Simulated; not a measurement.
# Relaxation around P on the O site in MgO

P on the O site in MgO, a crystal with space group Fm3̄m: neutral, in a supercell of 54 atoms whose total spin moment was set to 1 μB. The atoms were relaxed with r²SCAN.

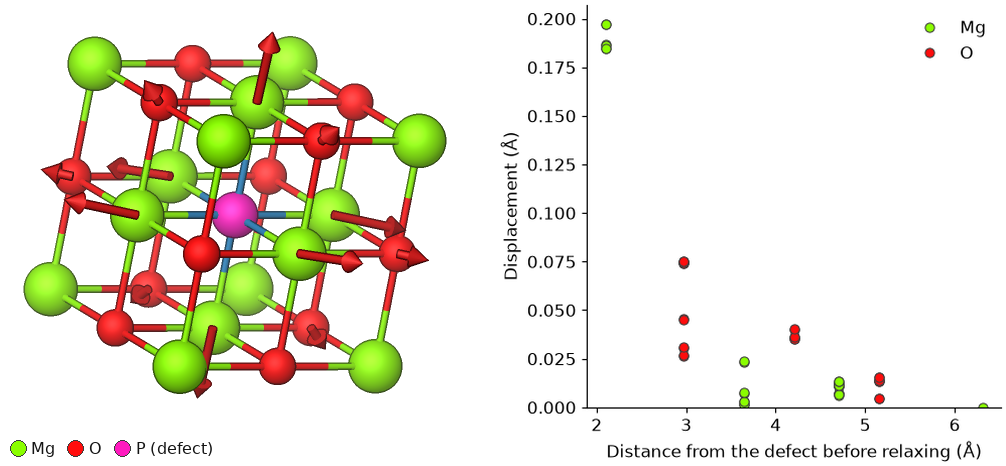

Left: the surroundings of the defect before relaxing, with arrows 8 times as long as the displacements. Right: how far each other atom moves.

The nearest neighbours of the P atom are six Mg. Their distance from it grows from 2.10 to 2.29 Å on average. The largest displacement of another atom is 0.20 Å; beyond 4.5 Å, half the shortest distance between a defect and its periodic image, no atom moves by more than 0.02 Å.

Run time: 13 min on 4 threads of Arm Neoverse V1, shared host (relaxation of atoms, r2SCAN, spin-polarised, Mg27PO26, 54 atoms, k-mesh 1×1×1, cutoff 500 eV).
